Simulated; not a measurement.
# Br on the O site in SrO: how the atoms around it move

Br on the O site in SrO, a crystal with space group Fm3̄m: charge state −1, in a supercell of 54 atoms. The atoms were relaxed with r²SCAN.

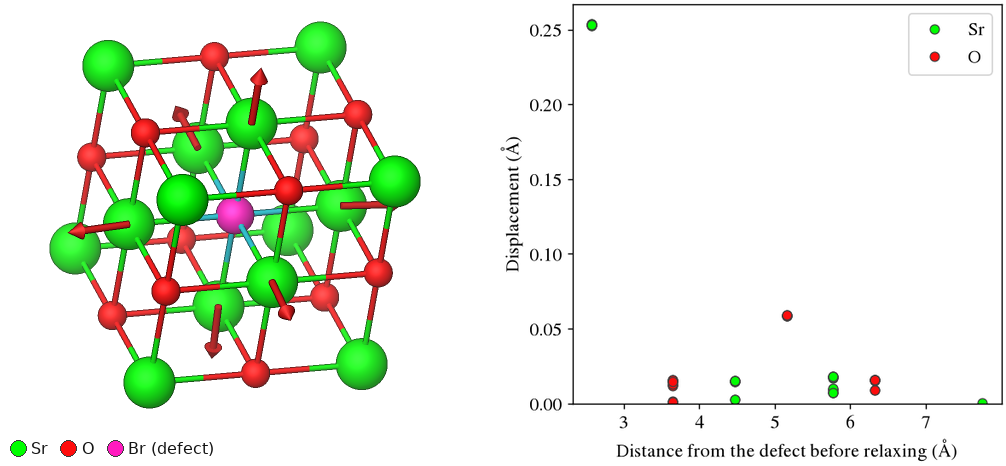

Left: the surroundings of the defect before relaxing, with arrows 6 times as long as the displacements. Right: how far each other atom moves.

The nearest neighbours of the Br atom are six Sr. Their distance from it grows from 2.58 to 2.83 Å on average. The largest displacement of another atom is 0.25 Å; beyond 5.5 Å, half the shortest distance between a defect and its periodic image, no atom moves by more than 0.02 Å.

Run time: 2.3 min on 4 threads of Arm Neoverse V2, shared host (relaxation of atoms, r2SCAN, Sr27BrO26, 54 atoms, charge -1, k-mesh 1×1×1, cutoff 500 eV).
